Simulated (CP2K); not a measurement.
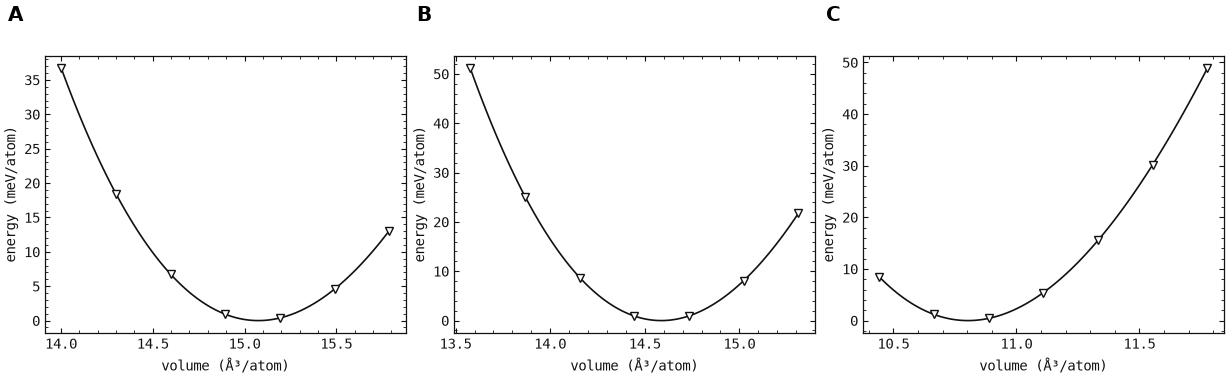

Each panel shows the energy against volume for one of these solids: NaLaMnMoO₆, P1 (No. 1); SiNi₃, Pm-3m (No. 221); TaCo, Pm-3m (No. 221).

Calculation (CP2K 2026.2): DFT in Gaussian orbitals with a plane-wave density, collinear spins; energies at scaled volumes of the given cell, shape and fractions fixed, counted from the fit's minimum, third-order Birch-Murnaghan fit. Level: PBE, collinear spin.

> Match the panels to the solids.

A is NaLaMnMoO₆ (energy from 0.37 meV/atom to 36.68 meV/atom, V0 15.07 Å³/atom, B0 135 GPa); B is TaCo (energy from 0.90 meV/atom to 51.12 meV/atom, V0 14.59 Å³/atom, B0 209 GPa); C is SiNi₃ (energy from 0.42 meV/atom to 48.84 meV/atom, V0 10.8 Å³/atom, B0 211 GPa).

For NaLaMnMoO₆, limits of the calculation: shape and atomic fractions are frozen while scaling, which makes layered, chain and framework solids too stiff.

Timing: 3 timed runs behind this (PBE equation of state; inputs of 2 to 10 atoms) needed 14 to 29 min of wall time each, on 1 to 6 threads of Intel Xeon 6975P-C (Granite Rapids) or Intel Xeon Platinum 8488C (Sapphire Rapids). The hosts were shared with other jobs.
